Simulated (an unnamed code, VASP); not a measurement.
# ScGa3: VASP beside the unnamed code

Aim: how closely do two programs agree when they are given the same cell, functional and k mesh?

Program: the unnamed code. Level of theory: plane waves, with VASP 6.6.1 beside it; relaxation of cell and atoms at r2SCAN. Results are calculated unless marked as measured.

**1. The starting structure**

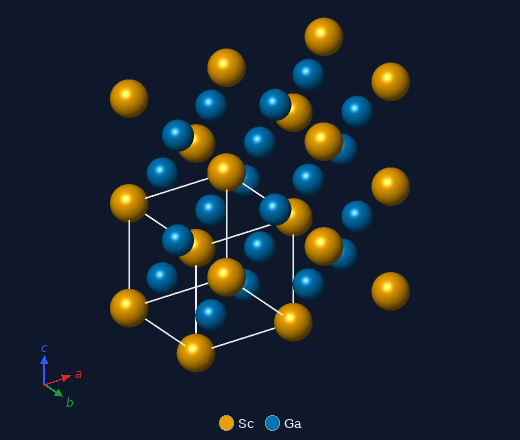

The starting structure, seen from a free direction (scandium orange, gallium blue). 2×1×2 cells are drawn. Some periodic images of atoms are drawn too.

**2. VASP: relaxation of cell and atoms, r2SCAN**

The relaxed volume is the usual yardstick between codes: its relative difference is about their pressure difference at one cell divided by the bulk modulus.

Lines of VASP's logs that name or quote its potential files are left out.

File INCAR:

```
SYSTEM = ScGa3
PREC = Accurate
ENCUT = 520
EDIFF = 1E-06
NELM = 100
ISMEAR = -1
SIGMA = 0.05
LREAL = .FALSE.
ALGO = Normal
METAGGA = R2SCAN
LASPH = .TRUE.
NBANDS = 31
LORBIT = 11
LWAVE = .FALSE.
LCHARG = .FALSE.
KPAR = 4
IBRION = 2
NSW = 60
ISIF = 3
EDIFFG = -0.01
```

File POSCAR:

```
ScGa3
1.0
    4.0950000000      0.0000000000      0.0000000000
    0.0000000000      4.0950000000      0.0000000000
    0.0000000000      0.0000000000      4.0950000000
Sc Ga
1 3
Direct
    0.0000000000      0.0000000000      0.0000000000
    0.0000000000      0.5000000000      0.5000000000
    0.5000000000      0.0000000000      0.5000000000
    0.5000000000      0.5000000000      0.0000000000
```

File KPOINTS:

```
Automatic mesh
0
Gamma
6 6 6
0 0 0
```

Potentials, in the order of the species: Sc_sv and Ga_d (PBE family, release 64).

Run with:

```bash
> mpirun -np 4 vasp_std
```

Numbers of over 12 decimals in the logs are rounded to 6 here.

The log of the run:

```text
[banner, memory and clock lines left out]
running    4 mpi-ranks, on    1 nodes
 distrk:  each k-point on    1 cores,    4 groups
 distr:  one band on    1 cores,    1 groups

 POSCAR found type information on POSCAR ScGa
 POSCAR found :  2 types and       4 ions
|                                                                             |
|               ----> ADVICE to this user running VASP <----                  |
|                                                                             |
|     You enforced a specific xc type in the INCAR file but a different       |
|     [... a line on the potential file left out ...]
|     I HOPE YOU KNOW WHAT YOU ARE DOING!                                     |
|                                                                             |

 LDA part: xc-table for (None), standard interpolation
 POSCAR, INCAR and KPOINTS ok, starting setup
 FFT: planning ... GRIDC
 FFT: planning ... GRID_SOFT
 FFT: planning ... GRID
 WAVECAR not read
 entering main loop
       N       E                     dE             d eps       ncg     rms          rms(c)
DAV:   1     0.401817566772E+03    0.40182E+03   -0.24194E+04  1240   0.294E+03
DAV:   2    -0.508391719212E+01   -0.40690E+03   -0.39845E+03  1248   0.659E+02
DAV:   3    -0.530393807286E+02   -0.47955E+02   -0.46993E+02  1494   0.190E+02
DAV:   4    -0.546837647043E+02   -0.16444E+01   -0.16289E+01  1589   0.365E+01
DAV:   5    -0.547326807044E+02   -0.48916E-01   -0.48902E-01  1625   0.662E+00    0.990E+00
DAV:   6    -0.477667692550E+02    0.69659E+01   -0.57233E+00  1618   0.257E+01    0.225E+00
DAV:   7    -0.477956199787E+02   -0.28851E-01   -0.18591E-01  1697   0.330E+00    0.130E+00
DAV:   8    -0.478026219633E+02   -0.70020E-02   -0.54114E-02  1604   0.226E+00    0.232E-01
DAV:   9    -0.478019925253E+02    0.62944E-03   -0.12815E-02  1644   0.126E+00    0.610E-02
DAV:  10    -0.478020645779E+02   -0.72053E-04   -0.59599E-04  1551   0.200E-01    0.272E-02
DAV:  11    -0.478021094752E+02   -0.44897E-04   -0.80352E-05  1724   0.824E-02    0.476E-03
DAV:  12    -0.478021112781E+02   -0.18029E-05   -0.40169E-06  1241   0.180E-02    0.193E-03
DAV:  13    -0.478021081092E+02    0.31689E-05   -0.67577E-07   923   0.792E-03    0.359E-04
DAV:  14    -0.478021082306E+02   -0.12139E-06   -0.13297E-07   788   0.537E-03
   1 F= -.47802108E+02 E0= -.47799480E+02  d E =-.478021E+02
 curvature:   0.00 expect dE= 0.000E+00 dE for cont linesearch  0.000E+00
 trial: gam= 0.00000 g(F)=  0.000E+00 g(S)=  0.298E-02 ort = 0.000E+00 (trialstep = 0.100E+01)
 search vector abs. value=  0.298E-02
 bond charge predicted
       N       E                     dE             d eps       ncg     rms          rms(c)
DAV:   1    -0.478581159893E+02   -0.56008E-01   -0.93874E-01  1240   0.125E+01    0.150E+00
DAV:   2    -0.478145151564E+02    0.43601E-01   -0.94605E-02  1240   0.414E+00    0.623E-01
DAV:   3    -0.478047198236E+02    0.97953E-02   -0.16276E-02  1478   0.160E+00    0.179E-01
DAV:   4    -0.478035133871E+02    0.12064E-02   -0.27313E-03  1650   0.552E-01    0.422E-02
DAV:   5    -0.478034334297E+02    0.79957E-04   -0.25640E-04  1693   0.153E-01    0.120E-02
DAV:   6    -0.478034129568E+02    0.20473E-04   -0.35018E-05  1685   0.395E-02    0.657E-03
DAV:   7    -0.478034071330E+02    0.58238E-05   -0.59332E-06  1502   0.227E-02    0.640E-04
DAV:   8    -0.478034052276E+02    0.19055E-05   -0.24240E-07   718   0.640E-03    0.493E-04
DAV:   9    -0.478034031499E+02    0.20777E-05   -0.77092E-08   676   0.356E-03    0.573E-04
DAV:  10    -0.478034030955E+02    0.54351E-07   -0.27299E-08   676   0.229E-03
   2 F= -.47803403E+02 E0= -.47800653E+02  d E =-.129486E-02
 trial-energy change:   -0.001295  1 .order   -0.001108   -0.002981    0.000765
 step:   0.8366(harm=  0.7957)  dis= 0.00000  next Energy=   -47.803465 (dE=-0.136E-02)
 bond charge predicted
       N       E                     dE             d eps       ncg     rms          rms(c)
DAV:   1    -0.478049463892E+02   -0.15432E-02   -0.25296E-02  1247   0.208E+00    0.245E-01
DAV:   2    -0.478037446607E+02    0.12017E-02   -0.24753E-03  1262   0.663E-01    0.102E-01
DAV:   3    -0.478034646006E+02    0.28006E-03   -0.44558E-04  1477   0.266E-01    0.286E-02
DAV:   4    -0.478034457443E+02    0.18856E-04   -0.66075E-05  1612   0.872E-02    0.533E-03
DAV:   5    -0.478034435110E+02    0.22333E-05   -0.46210E-06  1311   0.217E-02    0.197E-03
DAV:   6    -0.478034470310E+02   -0.35200E-05   -0.76411E-07   967   0.908E-03    0.172E-03
DAV:   7    -0.478034487913E+02   -0.17603E-05   -0.24750E-07   641   0.668E-03    0.125E-03
DAV:   8    -0.478034482285E+02    0.56274E-06   -0.72453E-08   627   0.322E-03
   3 F= -.47803448E+02 E0= -.47800720E+02  d E =-.134000E-02
 curvature:  -0.38 expect dE=-0.311E-05 dE for cont linesearch -0.311E-05
 trial: gam= 0.00000 g(F)=  0.361E-64 g(S)=  0.814E-05 ort =-0.156E-03 (trialstep = 0.967E+00)
 search vector abs. value=  0.814E-05
 reached required accuracy - stopping structural energy minimisation
```

OUTCAR, selected parts (step 2):

```text
ion  position               nearest neighbor table
   1  0.000  0.000  0.000-   2 2.90   3 2.90   4 2.90   2 2.90   3 2.90   2 2.90   4 2.90   2 2.90
                             3 2.90   4 2.90   3 2.90   4 2.90
   2  0.000  0.500  0.500-   1 2.90   3 2.90   4 2.90   1 2.90   4 2.90   1 2.90   3 2.90   1 2.90
                             3 2.90   4 2.90   4 2.90   3 2.90
   3  0.500  0.000  0.500-   1 2.90   2 2.90   4 2.90   1 2.90   4 2.90   2 2.90   4 2.90   4 2.90
                             1 2.90   2 2.90   1 2.90   2 2.90
   4  0.500  0.500  0.000-   1 2.90   2 2.90   3 2.90   2 2.90   3 2.90   1 2.90   3 2.90   3 2.90
                             1 2.90   2 2.90   2 2.90   1 2.90

  LATTYP: Found a simple cubic cell.
 ALAT       =     4.0950000000

 Subroutine GETGRP returns: Found 48 space group operations
 (whereof 48 operations were pure point group operations)

The static configuration has the point symmetry O_h .

 Found     20 irreducible k-points:

   k-points           NKPTS =     20   k-points in BZ     NKDIM =     20   number of bands    NBANDS=     31

   dimension x,y,z NGX =    30 NGY =   30 NGZ =   30
   dimension x,y,z NGXF=    60 NGYF=   60 NGZF=   60

   ENCUT  =  520.0 eV  38.22 Ry    6.18 a.u.   7.61  7.61  7.61*2*pi/ulx,y,z

   NELECT =      50.0000    total number of electrons

 k-points in reciprocal lattice and weights: Automatic mesh
   0.00000000  0.00000000  0.00000000       0.005
   0.16666667  0.00000000  0.00000000       0.028
   0.33333333  0.00000000  0.00000000       0.028
   0.50000000  0.00000000  0.00000000       0.014
   0.16666667  0.16666667  0.00000000       0.056
   0.33333333  0.16666667  0.00000000       0.111
   0.50000000  0.16666667  0.00000000       0.056
   0.33333333  0.33333333  0.00000000       0.056
   0.50000000  0.33333333  0.00000000       0.056
[...]
0.50000000  0.50000000  0.33333333       0.028
   0.50000000  0.50000000  0.50000000       0.005

 average (electrostatic) potential at core
       1 -48.6430       2 -68.6881       3 -68.6881       4 -68.6881

 E-fermi :   6.5147

 k-point     1 :       0.0000    0.0000    0.0000
  band No.  band energies     occupation
    ...
     21       3.2385      2.00000
     22       3.2385      2.00000
     23       4.2793      2.00000
     24       4.2793      2.00000
     25       4.2793      2.00000
     26       8.3789      0.00000
     27       8.3789      0.00000
     28       8.3789      0.00000
     29       9.9348      0.00000
     30      10.3839      0.00000
    ...

 k-point     2 :       0.1667    0.0000    0.0000
  band No.  band energies     occupation
    ...
     21       1.4222      2.00000
     22       3.4650      2.00000
     23       4.3793      2.00000
     24       4.3793      2.00000
     25       5.7239      2.00000
     26       8.1496      0.00000
     27       8.1496      0.00000
     28       8.4082      0.00000
     29       8.8482      0.00000
     30      10.2635      0.00000
    ...

 k-point     3 :       0.3333    0.0000    0.0000
  band No.  band energies     occupation
    ...
     20      -4.0548      2.00000
     21      -0.7061      2.00000
     22       4.1504      2.00000
     23       4.5744      2.00000
     24       4.5744      2.00000
     25       6.9103      0.00073
     26       7.2602      0.00000
     27       7.9256      0.00000
     28       7.9256      0.00000
     29       8.4688      0.00000
    ...

  Total        0.0149969      0.0149969      0.0149969      0.0000000      0.0000000      0.0000000
  in kB        0.3529631      0.3529631      0.3529631      0.0000000      0.0000000      0.0000000
  external PRESSURE =       0.3529631 kB  Pullay stress =       0.0000000 kB

  energy-cutoff  :      520.00
  volume of cell :       68.07
      direct lattice vectors                 reciprocal lattice vectors
     4.083139426 -0.000000000  0.000000000     0.244909589  0.000000000 -0.000000000
    -0.000000000  4.083139426 -0.000000000     0.000000000  0.244909589  0.000000000
     0.000000000 -0.000000000  4.083139426    -0.000000000  0.000000000  0.244909589

 POSITION                                       TOTAL-FORCE (eV/Angst)
 -----------------------------------------------------------------------------------
      0.00000      0.00000      0.00000         0.000000      0.000000      0.000000
     -0.00000      2.04157      2.04157        -0.000000      0.000000      0.000000
      2.04157     -0.00000      2.04157         0.000000      0.000000      0.000000
      2.04157      2.04157     -0.00000         0.000000     -0.000000      0.000000
 -----------------------------------------------------------------------------------
    total drift:                                0.000000      0.000000     -0.000000

  FREE ENERGIE OF THE ION-ELECTRON SYSTEM (eV)
  ---------------------------------------------------
  free  energy   TOTEN  =       -47.8034482285 eV

  energy  without entropy=      -47.7979920593  energy(sigma->0) =      -47.80072014

 reached required accuracy - stopping structural energy minimisation

 total charge
# of ion       s       p       d       tot
------------------------------------------
    1        2.166   6.128   1.190   9.483
    2        0.918   0.752   9.964  11.634
    3        0.918   0.752   9.964  11.634
    4        0.918   0.752   9.964  11.634
--------------------------------------------------
tot          4.920   8.383  31.081  44.384

[... 3 further parts left out ...]
```

CONTCAR:

```
ScGa3
   1.00000000000000
     4.0831394258815035   -0.0000000000000000    0.0000000000000000
    -0.0000000000000000    4.0831394258815035   -0.0000000000000000
     0.0000000000000000   -0.0000000000000000    4.0831394258815035
  Sc              Ga
     1     3
Direct
     0.0000000000000000    0.0000000000000000    0.0000000000000000
     0.0000000000000000    0.5000000000000000    0.5000000000000000
     0.5000000000000000    0.0000000000000000    0.5000000000000000
     0.5000000000000000    0.5000000000000000    0.0000000000000000
```

(Part 1 of 2 ends here.)

[Lines on the potential files, build, host, timing and source positions are cut from VASP's logs without a mark.]

[Logs are printed without paths, hosts, clocks, repeated set-up lines and the standing remarks that a program may print on its own settings, such as how far it seeks lower states.]

[Hosts, paths, dates, database ids (printed as entryN), source tags and the programs' standing remarks are cut or masked in the printed files.]
